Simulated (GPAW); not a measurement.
LiCNO (R3m), treated twice.

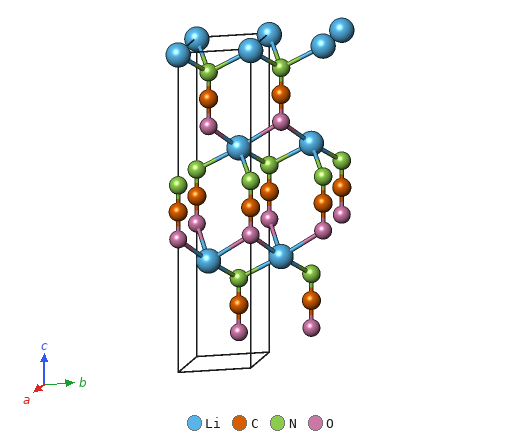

The structure (lithium blue, carbon orange, nitrogen green, oxygen pink). Bonds to atoms that aren't drawn are left out. 1×2×1 conventional cells are drawn. Some periodic images of atoms are drawn too.

The structure is trigonal, space group R3m (No. 160). Conventional cell: a = 3.288 Å, b = 3.288 Å, c = 14.286 Å, α = 90.00°, β = 90.00°, γ = 120.00°. Li has 3 N at 2.18 Å and 3 O at 2.28 Å nearest. C has 1 N at 1.19 Å and 1 O at 1.23 Å nearest. Nearest to N lie 1 C at 1.19 Å and 3 Li at 2.18 Å. Nearest to O lie 1 C at 1.23 Å and 3 Li at 2.28 Å. Farther neighbours and most contacts between anions are not listed.

```cif
data_structure
_symmetry_space_group_name_H-M 'P 1'
_symmetry_Int_Tables_number 1
_cell_length_a 5.1265
_cell_length_b 5.1265
_cell_length_c 5.1265
_cell_angle_alpha 37.409
_cell_angle_beta 37.409
_cell_angle_gamma 37.409
_cell_volume 44.58
loop_
_atom_site_label
_atom_site_type_symbol
_atom_site_fract_x
_atom_site_fract_y
_atom_site_fract_z
_atom_site_occupancy
Li1 Li 0.00526 0.00526 0.00526 1
C2 C 0.49746 0.49746 0.49746 1
N3 N 0.41396 0.41396 0.41396 1
O4 O 0.58333 0.58333 0.58333 1
```

The cell and positions are those that the Materials Project relaxed with its own functionals (PBE, PBE+U or r2SCAN), kept fixed.

The first (GPAW, G0W0 on LDA, PAW, 4×4×4 mesh, 95 bands, screening to 96 eV, Godby-Needs plasmon pole) moved the gap on the mesh from 4.49 eV to 7.40 eV.

What gap does the second give (GPAW, G0W0 on LDA, PAW, 4×4×4 mesh, 95 bands, screening to 96 eV, full frequency, Hilbert transform)?

7.44 eV, that is +0.04 eV from the first. These two treatments agree here; that need not hold for other pole counts or grids.

These stock PAW sets were not made for GW.

In the G0W0 run levels were corrected at 2 k points alone, so a gap called «on the mesh» is the least over those, and an edge elsewhere would be missed.

Wall times in the study that this comes from, which may hold more runs than are used here (GPAW, LDA, LiCNO, 4 atoms, cutoff 600 eV), all on 4 MPI ranks of Arm Neoverse V1, shared host:

| run | k-mesh | bands | screening cutoff | frequencies | wall time |
| --- | --- | --- | --- | --- | --- |
| SCF | 8×8×8 | – | – | – | 18 s |
| states at fixed density | 4×4×4 | 214 | – | – | 23 s |
| G0W0 | 4×4×4 | 95 | 96 eV | plasmon pole | 58 s |
| G0W0 | 4×4×4 | 95 | 96 eV | full frequency | 80 s |

Each time is that of one step. Some steps read the files of earlier runs, which need not all be listed here.

[Paths, hosts, dates, memory and timing lines, banners, echoed tables and standing remarks are left out of the program output.]

[Logs are printed without paths, hosts, clocks, repeated set-up lines and the standing remarks that a program may print on its own settings, such as how far it seeks lower states.]

[Runs of the session that timed out or met a known fault of the program may be left out.]

[Hosts, paths, dates, database ids (printed as entryN), source tags and the programs' standing remarks are cut or masked in the printed files.]
